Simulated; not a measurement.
# O vacancy (charge +2) in HfO2: levels by LDA and G0W0

Wanted: localised states, quasiparticle levels and excitons of O vacancy (charge +2) in HfO2.

Program: an electronic-structure code. Level of theory: LDA, HSE06 and G0W0 in a supercell, plane waves, PAW. Results are calculated unless marked as measured.

## 1. Starting point

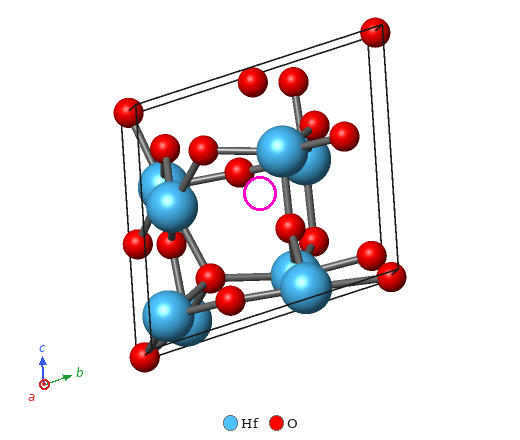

Start, viewed slightly off an axis; hafnium blue, oxygen red. A ring marks the centre wherever it is empty. Bonds to atoms that aren't drawn are left out. Some periodic images of atoms are drawn too.

The cell holds 23 atoms: 8 Hf and 15 O. Cell: a = 6.732 Å, b = 7.286 Å, c = 7.286 Å, α = 89.2°, β = 116.4°, γ = 63.6°. It derives from HfO2. Nearest the centre at fractional (0.480, 0.363, 0.395): Hf2 at 2.21 Å, O13 at 2.28 Å, O20 at 2.29 Å, Hf7 at 2.33 Å, Hf3 at 2.36 Å, Hf5 at 2.37 Å, O14 at 2.51 Å, O15 at 2.55 Å. The cell carries charge +2.

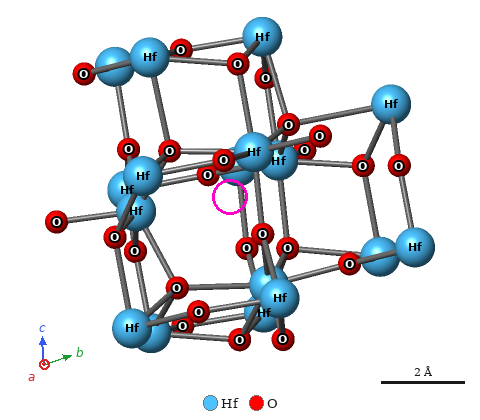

The atoms within 5 Å of the centre. A ring marks the centre wherever it is empty.

The structure was relaxed with LDA (ions only). Spin-orbit coupling is left out unless a step names it.

## 2. The perfect supercell: LDA

This step: DFT, LDA, plane waves, PAW; PAW set soft_1.

File input.yaml:

```yaml
crystal:
  lattice:
    - [4.2593369402, 0.0, 5.2138671406]
    - [5.118, 5.1857, 0.0]
    - [-5.118, 5.1857, 0.0]
  atoms:
    - { symbol: Hf, position: [0.2085783928, 0.0554014393, 0.987931299] }
    - { symbol: Hf, position: [0.2085783928, 0.5554014393, 0.487931299] }
    - { symbol: Hf, position: [0.2914216072, 0.487931299, 0.0554014393] }
    - { symbol: Hf, position: [0.2914216072, 0.987931299, 0.5554014393] }
    - { symbol: Hf, position: [0.7914216072, 0.4445985607, 0.512068701] }
    - { symbol: Hf, position: [0.7914216072, 0.9445985607, 0.012068701] }
    - { symbol: Hf, position: [0.7085783928, 0.012068701, 0.4445985607] }
    - { symbol: Hf, position: [0.7085783928, 0.512068701, 0.9445985607] }
    - { symbol: O, position: [0.4774795223, 0.3653200457, 0.3923071415] }
    - { symbol: O, position: [0.4774795223, 0.8653200457, 0.8923071415] }
    - { symbol: O, position: [0.0225204777, 0.3923071415, 0.8653200457] }
    - { symbol: O, position: [0.0225204777, 0.8923071415, 0.3653200457] }
    - { symbol: O, position: [0.5225204777, 0.1346799543, 0.1076928585] }
    - { symbol: O, position: [0.5225204777, 0.6346799543, 0.6076928585] }
    - { symbol: O, position: [0.9774795223, 0.1076928585, 0.6346799543] }
    - { symbol: O, position: [0.9774795223, 0.6076928585, 0.1346799543] }
    - { symbol: O, position: [0.3476095434, 0.0254920084, 0.3051799948] }
    - { symbol: O, position: [0.3476095434, 0.5254920084, 0.8051799948] }
    - { symbol: O, position: [0.1523904566, 0.8051799948, 0.0254920084] }
    - { symbol: O, position: [0.1523904566, 0.3051799948, 0.5254920084] }
    - { symbol: O, position: [0.6523904566, 0.4745079916, 0.1948200052] }
    - { symbol: O, position: [0.6523904566, 0.9745079916, 0.6948200052] }
    - { symbol: O, position: [0.8476095434, 0.6948200052, 0.4745079916] }
    - { symbol: O, position: [0.8476095434, 0.1948200052, 0.9745079916] }
kpoints:
  mp_grid: { grid: [3, 3, 3] }
hamiltonian:
  xc: lda
  pseudopotentials: { kind: paw, paw: { folder: soft_1 }, xc_functional: pbe }
scf:
  occupations: { method: fixed }
  n_extra_bands: 11
output:
  eigenvalues: true
  forces: true
  stress: true
```

Run with:

```
> dft run input.yaml --threads 3 --pin off --max-ram 92160MiB --backend cuda --events-out ev --progress --plain --runs-dir out --devices 1 --max-vram 13GiB
```

Numbers of over 12 decimals in the logs are rounded to 6 here.

What it wrote:

```text
scf.n_extra_bands = 11 over 152 filled bands (N_el = 304.0): the run solves 163 bands
GPUs: using 1 of 1 available (devices: 1).
Engine: dft, x86_64-unknown-linux-gnu
Pseudopotentials: kind: paw
Pseudopotential: Hf, paw, valence charge 26, recommended cutoff 420 eV (normal), soft_1/Hf.paw
Pseudopotential: O, paw, valence charge 6, recommended cutoff 420 eV (normal), soft_1/O.paw
[...]
k-point 0: bands = [... 148 lower, 12.0267, 12.0742, 12.3883, 12.5888, 16.9753, 16.9864, 16.9864, 17.5023, ... 7 higher]
  k-point 1: bands = [... 148 lower, 11.9000, 12.0215, 12.1786, 12.4187, 17.0430, 17.1404, 17.2962, 17.4173, ... 7 higher]
  k-point 2: bands = [... 148 lower, 11.9979, 11.9979, 12.2310, 12.2611, 16.8414, 16.8414, 17.5059, 17.5535, ... 7 higher]
  k-point 9: bands = [... 148 lower, 11.9935, 11.9935, 12.1291, 12.3619, 16.7071, 17.0974, 17.3280, 17.3280, ... 7 higher]
[key lines of the parts left out:]
SCF converged after 11 iterations
Free energy (F): -132750.196370 eV
Fermi energy:    12.588777 eV
P = ⅓ Tr σ = -7.5259 GPa (-75.259 kbar)
```

It took 5.5 s on 1 × NVIDIA H100 80GB HBM3 (shared by 6 runs) with 3 threads of AMD EPYC 7R13 (Zen 3), shared host; peak memory 0.98 GiB.

Numbers from this step:

```
pressure             : -7.526 GPa
gap                  : 4.092 eV
valence top at       : k = Γ
conduction bottom at : k = (0.333, 0.333, -0.333)
least direct gap     : 4.162 eV
```

In a supercell the zone is folded, so edges from different points of the primitive zone can meet at one k.

## 3. The perfect supercell: G0W0

G0W0 replaces the xc potential by the self-energy, built once from these orbitals. Only a window of levels is corrected, while the sums run over the empty bands that the input names. This step takes PAW set soft_1 files.

This step: G0W0 on LDA, plane waves, PAW; PAW set soft_1.

input.yaml: that of step 2 with these lines changed.

```diff
@@ -37,6 +37,7 @@
   occupations: { method: fixed }
-  n_extra_bands: 11
-output:
-  eigenvalues: true
-  forces: true
-  stress: true
+gw:
+  n_empty_bands: 536
+  ecut_chi: 130.0
+  qp_bands: [v5, c5]
+  qp_kpoints: band_edges
+  screening: { model: contour_deformation }
```

What it wrote:

```text
GPUs: using 1 of 1 available (devices: 1).
[...]
GPU FFT provider: cuFFT
GPU libraries: cuBLAS 13.8.2, cuFFT 12.4.0, cuSOLVER 12.3.4
Crystal: 24 atoms, lattice volume = 276.756 Å³
Basis set: ecut = 420 eV, 5411 PW (Γ)
Bands: 183, of which v1, the nominal top of the filled ones, is band 152 counted from 1 (151 counted from 0)
Symmetry: 8 space group operations
[...]
k-points: 10 of 27
[...]
0   155     16.9864   -11.3532    -4.4844   -17.2871  0.8156    18.4556    18.4358  root
[...]
9   154     17.0974   -11.5267    -4.5821   -17.6013  0.8149    18.6115    18.5900  root
     9   155     17.3280   -11.9058    -4.5284   -17.9365  0.8117    18.8525    18.8302  root
     9   156     17.3280   -11.9058    -4.5284   -17.9365  0.8117    18.8525    18.8302  root
     9   157     17.7593   -11.9060    -4.7313   -18.1806  0.8091    19.3283    19.3025  root
[key lines of the parts left out:]
SCF converged after 11 iterations
Free energy (F): -132750.196370 eV
Fermi energy:    12.588770 eV
```

It took 74 s on 1 × NVIDIA H100 80GB HBM3 (shared by 6 runs) with 3 threads; peak memory 3.2 GiB; 2 min of CPU time.

Numbers from this step:

```yaml
bands_summed: 688
rpa_eps_infinity_on_this_mesh_eigenvalues: 4.550, 4.912, 4.965
plane_waves_in_the_screening_matrix: 947
g0w0_gap_on_the_mesh: 5.870 eV
k_of_the_valence_top: 0, 0, 0
k_of_the_conduction_bottom: 0.3333, 0.3333, 0.3333
starting_gap_on_the_mesh: 4.092 eV
least_direct_g0w0_gap_on_the_computed_points: 5.949 eV
```

The gap on the mesh goes from 4.09 eV to 5.87 eV, a correction of +1.78 eV. Between the two edge states, bare exchange in place of the xc potential would open the gap by 10.84 eV, and correlation takes back 9.07 eV.

## 4. The perfect supercell: HSE06

The screened hybrid is the usual rung above semilocal functionals: a quarter of exact exchange, cut off beyond a few ångström.

This step: DFT, HSE06, plane waves, PAW; PAW set soft_1.

input.yaml: that of step 3 with these lines changed.

```diff
@@ -33,11 +33,12 @@
 hamiltonian:
-  xc: lda
-  pseudopotentials: { kind: paw, paw: { folder: soft_1 }, xc_functional: pbe }
+  xc: hse06
+  pseudopotentials: { kind: paw, paw: { folder: soft_1 } }
 scf:
   occupations: { method: fixed }
-gw:
-  n_empty_bands: 536
-  ecut_chi: 130.0
-  qp_bands: [v5, c5]
-  qp_kpoints: band_edges
-  screening: { model: contour_deformation }
+  n_extra_bands: 7
+output:
+  eigenvalues: true
+  write_density: true
+  write_potential: true
+  elf: true
+  volumetric_format: npy
```

What it wrote:

```text
[...]
GPUs: using 1 of 1 available (devices: 1).
[...]
davidson cushion auto → on  (no smearing: the cushion is to keep the highest requested band from converging to the state above it; pin scf.eigensolver.cushion to override)
[...]
GPU FFT provider: cuFFT
GPU libraries: cuBLAS 13.8.2, cuFFT 12.4.0, cuSOLVER 12.3.4
Crystal: 24 atoms, lattice volume = 276.756 Å³
Basis set: ecut = 420 eV, 5411 PW (Γ)
[...]
Fermi energy:    11.917490 eV
[...]
--- Band table (eV; the first three rows and the last of 10) ---
  k-point 0: bands = [... 148 lower, 11.3220, 11.3799, 11.6944, 11.9175, 18.1321, 18.1344, 18.1344, 18.7215, ... 3 higher]
  k-point 1: bands = [... 148 lower, 11.1949, 11.3294, 11.4788, 11.7422, 18.1846, 18.3071, 18.4727, 18.5992, ... 3 higher]
  k-point 2: bands = [... 148 lower, 11.2945, 11.2945, 11.5433, 11.5526, 17.9860, 17.9860, 18.6674, 18.7410, ... 3 higher]
  k-point 9: bands = [... 148 lower, 11.2840, 11.2840, 11.4200, 11.6764, 17.8383, 18.2568, 18.4820, 18.4820, ... 3 higher]
[key lines of the parts left out:]
Free energy (F): -134901.253447 eV
```

Elapsed: 38 s, on 1 × NVIDIA H100 80GB HBM3 (shared by 6 runs) with 3 threads; peak memory 2.2 GiB; 37 s of CPU time.

Numbers from this step:

```
gap                  : 5.884 eV
valence top at       : k = Γ
conduction bottom at : k = (0.333, 0.333, 0.333)
least direct gap     : 5.969 eV
```

The gap stands +1.79 eV against LDA.

## 5. Is the closed shell lowest? The triplet at this geometry

This step: DFT, LDA, plane waves, PAW; PAW set soft_1.

File input.yaml:

```yaml
crystal:
  lattice:
    - [4.2593369402, 0.0, 5.2138671406]
    - [5.118, 5.1857, 0.0]
    - [-5.118, 5.1857, 0.0]
  atoms:
    - { symbol: Hf, position: [0.2070331445, 0.0551931851, 0.9901090852] }
    - { symbol: Hf, position: [0.1954490564, 0.5700251465, 0.4817676092] }
    - { symbol: Hf, position: [0.2760170349, 0.5001218406, 0.0244925028] }
    - { symbol: Hf, position: [0.2895103879, 0.9962307328, 0.5513994405] }
    - { symbol: Hf, position: [0.8156708084, 0.4432056082, 0.5221685089] }
    - { symbol: Hf, position: [0.7903163417, 0.9496198074, 0.0114988857] }
    - { symbol: Hf, position: [0.7181556882, -0.0024606835, 0.4472641618] }
    - { symbol: Hf, position: [0.7116226113, 0.5087515695, 0.9471582381] }
    - { symbol: O, position: [0.4790922051, 0.8640576477, 0.8884462703] }
    - { symbol: O, position: [0.0174408915, 0.3933672048, 0.8645106973] }
    - { symbol: O, position: [0.0222026666, 0.8942675569, 0.3653949554] }
    - { symbol: O, position: [0.5160263833, 0.1441026038, 0.1173207929] }
    - { symbol: O, position: [0.525441989, 0.596155028, 0.5931901662] }
    - { symbol: O, position: [0.9550884226, 0.1225920931, 0.6238534943] }
    - { symbol: O, position: [0.9975175934, 0.5957590889, 0.1482009158] }
    - { symbol: O, position: [0.3626044338, 0.0072522614, 0.3102948271] }
    - { symbol: O, position: [0.3479943231, 0.5346468265, 0.8012495541] }
    - { symbol: O, position: [0.1365513444, 0.8127159475, 0.010604048] }
    - { symbol: O, position: [0.1581506854, 0.3082498944, 0.5158586066] }
    - { symbol: O, position: [0.6303837952, 0.4670208083, 0.2102382436] }
    - { symbol: O, position: [0.6440683786, 0.9891206178, 0.6904211947] }
    - { symbol: O, position: [0.8708641932, 0.690292543, 0.499126466] }
    - { symbol: O, position: [0.8526976217, 0.1963626714, 0.9906813355] }
total_charge: 2
kpoints:
  mp_grid: { grid: [3, 3, 3] }
hamiltonian:
  xc: lda
  pseudopotentials: { kind: paw, paw: { folder: soft_1 }, xc_functional: pbe }
scf:
  occupations: { method: fermi_dirac, width: 0.01 }
  n_extra_bands: 11
output:
  eigenvalues: true
  forces: true
  stress: true
magnetization:
  spin_polarized: true
  initial_magnetization: 2.0
  spin_locking: { lock_magnetization: hard }
```

What it wrote:

```text
[...]
k-point 1 ↑: bands = [... 144 lower, 11.3149, 11.3455, 11.5236, 11.6298, 15.5081, 16.6150, 16.8137, 16.9434, ... 8 higher]
  k-point 2 ↑: bands = [... 144 lower, 11.2941, 11.4157, 11.5617, 11.6441, 15.5553, 16.6353, 16.7707, 17.0250, ... 8 higher]
  k-point 13 ↓: bands = [... 144 lower, 11.4278, 11.5430, 11.6108, 11.8393, 16.2175, 16.5195, 16.8965, 17.0121, ... 8 higher]
[key lines of the parts left out:]
SCF converged after 14 iterations
Magnetization: 2.0000 μB (149.0000 up, 147.0000 down)
Free energy (F): -132217.093827 eV
Fermi energy:    13.693151 (↑ 16.050166, ↓ 11.706696) eV
P = ⅓ Tr σ = 1.0874 GPa (10.874 kbar)
```

Wall time 21 s (1 × NVIDIA H100 80GB HBM3 (shared by 6 runs) with 3 threads); peak memory 1 GiB.

## 6. The defect cell: LDA

input.yaml: that of step 5 with these lines changed.

```diff
@@ -36,3 +36,3 @@
 scf:
-  occupations: { method: fermi_dirac, width: 0.01 }
+  occupations: { method: fixed }
   n_extra_bands: 11
@@ -42,5 +42,13 @@
   stress: true
-magnetization:
-  spin_polarized: true
-  initial_magnetization: 2.0
-  spin_locking: { lock_magnetization: hard }
+  band_densities:
+    - { bands: [v5, v5] }
+    - { bands: [v4, v4] }
+    - { bands: [v3, v3] }
+    - { bands: [v2, v2] }
+    - { bands: [v1, v1] }
+    - { bands: [c1, c1] }
+    - { bands: [c2, c2] }
+    - { bands: [c3, c3] }
+    - { bands: [c4, c4] }
+    - { bands: [c5, c5] }
+  volumetric_format: npy
```

What it wrote:

```text
[...]
GPUs: using 1 of 1 available (devices: 1).
[...]
GPU FFT provider: cuFFT
GPU libraries: cuBLAS 13.8.2, cuFFT 12.4.0, cuSOLVER 12.3.4
Crystal: 23 atoms, lattice volume = 276.756 Å³
Basis set: ecut = 420 eV, 5411 PW (Γ)
Bands: 159, of which v1, the nominal top of the filled ones, is band 148 counted from 1 (147 counted from 0)
Symmetry: 1 space group operations
[...]
k-points: 14 of 27 (time reversal used)
[...]
GPU buffer pool allocated for 120000 grid points (all kernels)
[...]
SCF iter   1: F=—  HF=-132236.371820 eV  |F-HF|=—  |Δ(HF+E_count)|=         —  Δρ=1.23e-1  dr2=3.97e1  ethr=3.10e-3  ⟨swp⟩=5.0  Hψ=6799  notcnv=0  defer=85
[...]
SCF iter  13: F=-132220.565203 eV  HF=-132220.565203 eV  |F-HF|=4.32e-8  |Δ(HF+E_count)|=   3.07e-8  Δρ=3.61e-6  dr2=3.48e-8  ethr=3.38e-11  ⟨swp⟩=13.1  Hψ=11830  notcnv=0
SCF 1 converged in 13 iterations: F = -132220.565203 eV  dr2 = 3.48e-8
[...]
SCF converged after 13 iterations
Free energy (F): -132220.565203 eV
[...]
Internal energy: -132220.565203 eV  (E = F + TS)
E sigma→0 (E₀):  -132220.565203 eV
Fermi energy:    12.277219 eV
[...]
--- Forces (eV/Å), atoms counted from 1 ---
  atom   1  Hf     0.00206586     0.00388610     0.00323038
  atom   2  Hf    -0.00038033    -0.00252297     0.00026699
  atom   3  Hf    -0.00733265    -0.00594988    -0.00560466
  atom   4  Hf    -0.00204550     0.00129130     0.00182457
  atom   5  Hf    -0.00398426     0.00311277     0.00906441
  atom   6  Hf    -0.00041991    -0.00160346    -0.00506776
  atom   7  Hf     0.00110449     0.00125849    -0.00052986
  atom   8  Hf    -0.00253302     0.00078860     0.00309782
  atom   9  O     -0.00029177    -0.00135364    -0.00008102
  atom  10  O     -0.00090673    -0.00239532    -0.00435682
  atom  11  O     -0.00567856     0.00268998     0.00143128
  atom  12  O     -0.00138868    -0.00030385    -0.00029883
  atom  13  O     -0.00387351    -0.00173390    -0.00498341
  atom  14  O      0.00581012     0.00274470    -0.00368908
[...]
atom  19  O      0.00562713     0.00082707     0.00216521
  atom  20  O      0.01157001     0.00087627    -0.00433976
  atom  21  O      0.00488434    -0.00067415    -0.00664004
  atom  22  O     -0.00700137    -0.00506012     0.00297264
  atom  23  O     -0.00251929     0.00087280     0.00273892
  max |Σ_I F_I| component: 3.59e-5 eV/Å
--- Stress (GPa, compression-positive) ---
        0.602654       0.842704      -0.737719
        0.842704      -1.985092      -1.604395
       -0.737719      -1.604395       0.412370
  P = ⅓ Tr σ = -0.3234 GPa (-3.234 kbar)
--- Band table (eV; the first three rows and the last of 14) ---
  k-point 0: bands = [... 144 lower, 11.5993, 11.8349, 12.0081, 12.2772, 15.0553, 16.5929, 16.7970, 16.8812, ... 7 higher]
  k-point 1: bands = [... 144 lower, 11.6108, 11.6976, 11.8430, 12.0809, 15.2298, 16.6929, 16.8816, 16.9183, ... 7 higher]
  k-point 2: bands = [... 144 lower, 11.5255, 11.7496, 11.8924, 12.1003, 15.2774, 16.7034, 16.8128, 17.0239, ... 7 higher]
  k-point 13: bands = [... 144 lower, 11.5506, 11.7478, 11.8145, 12.0839, 15.3371, 16.5636, 16.8575, 17.0397, ... 7 higher]
--- Band densities, each state counted as filled ---
  window                                       electrons  max residual (eV)  cut levels
  bands: [v5, v5]                               2.000000             9.6e-7           0
  bands: [v4, v4]                               2.000000             7.8e-7           0
  bands: [v3, v3]                               2.000000             7.7e-7           0
  bands: [v2, v2]                               2.000000             7.3e-7           0
  bands: [v1, v1]                               2.000000             2.3e-6           0
  bands: [c1, c1]                               2.000000             2.3e-6           0
  bands: [c2, c2]                               2.000000             1.8e-6           0
  bands: [c3, c3]                               2.000000             1.2e-6           0
  bands: [c4, c4]                               2.000000             1.3e-6           0
  bands: [c5, c5]                               2.000000             1.6e-6           0
```

It took 9.7 s on 1 × NVIDIA H100 80GB HBM3 (shared by 6 runs) with 3 threads; peak memory 1.2 GiB.

Numbers from this step:

| Property | Result |
| --- | --- |
| pressure | -0.3234 GPa |
| highest filled to lowest empty level | 2.778 eV |
| highest filled level at | k = Γ |
| lowest empty level at | k = Γ |
| least direct gap | 2.778 eV |

Levels on the run's own zero; densities are means over the k mesh. Frontier bands, by row:

```tsv
band	lowest (eV)	highest (eV)	share of its density within 3 A of the centre	share of the cell's volume	participation ratio
v5	11.43	11.56	0.4383	0.4084	0.1301
v4	11.53	11.61	0.4303	0.4084	0.1239
v3	11.62	11.83	0.4357	0.4084	0.1025
v2	11.77	12.01	0.4124	0.4084	0.0833
v1	11.88	12.28	0.4251	0.4084	0.0524
c1	15.06	15.4	0.7942	0.4084	0.1379
c2	16.5	16.74	0.3457	0.4084	0.356
c3	16.74	17	0.4373	0.4084	0.3531
c4	16.88	17.12	0.4417	0.4084	0.3761
c5	17.02	17.33	0.4158	0.4084	0.3795
```

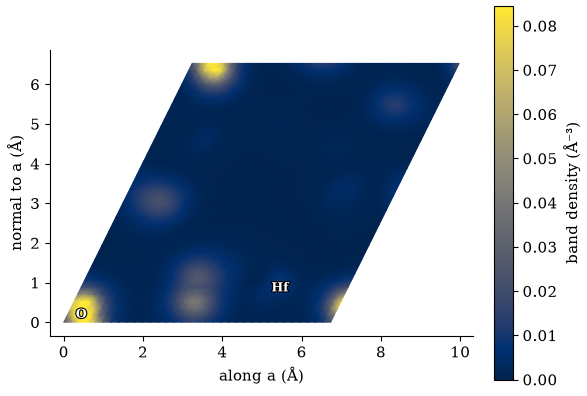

Band density in the ab plane at fractional z = 0.395, through the centre, with atoms of Hf and O within 0.45 Å of it.

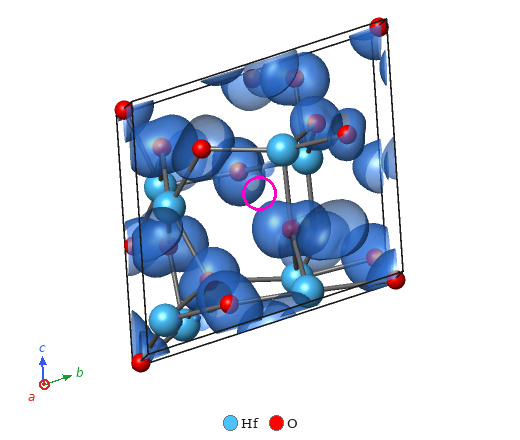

Surface of band density = 0.013 Å⁻³, which holds about 70 % of the integral of its size. A ring marks the centre wherever it is empty. Bonds to atoms that aren't drawn are left out.

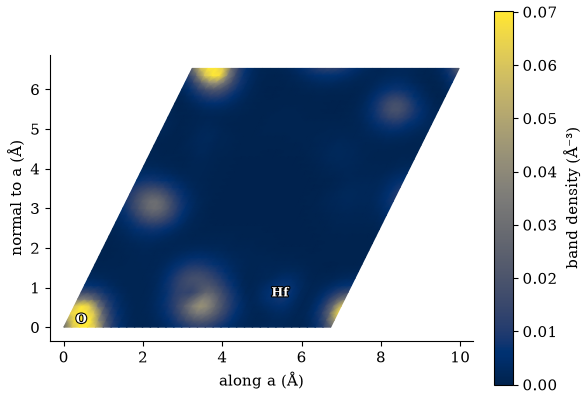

Band density in the ab plane at fractional z = 0.395, through the centre, with atoms of Hf and O within 0.45 Å of it.

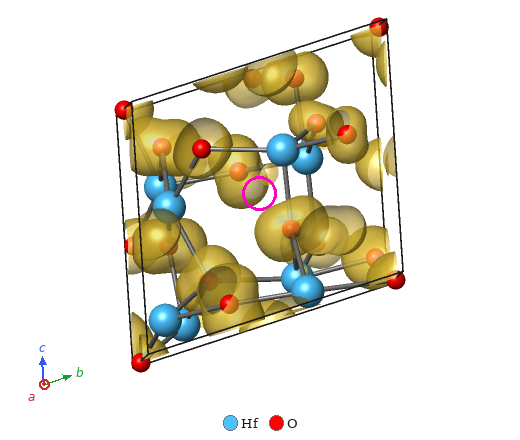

Surface of band density = 0.013 Å⁻³, which holds about 70 % of the integral of its size. A ring marks the centre wherever it is empty. Bonds to atoms that aren't drawn are left out.

The triplet lies +3.47 eV from this closed shell.

(Continued in part 2 of 2.)

[Paths, hosts, dates, memory and timing lines, banners, echoed tables and standing remarks are left out of the program output.]

[Logs are printed without paths, hosts, clocks, repeated set-up lines and the standing remarks that a program may print on its own settings, such as how far it seeks lower states.]

[Runs of the session that timed out or met a known fault of the program may be left out.]

[Cells called generated may have been cut or substituted from an entry of the Crystallography Open Database or the Materials Project.]

[Hosts, paths, dates, database ids (printed as entryN), source tags and the programs' standing remarks are cut or masked in the printed files.]
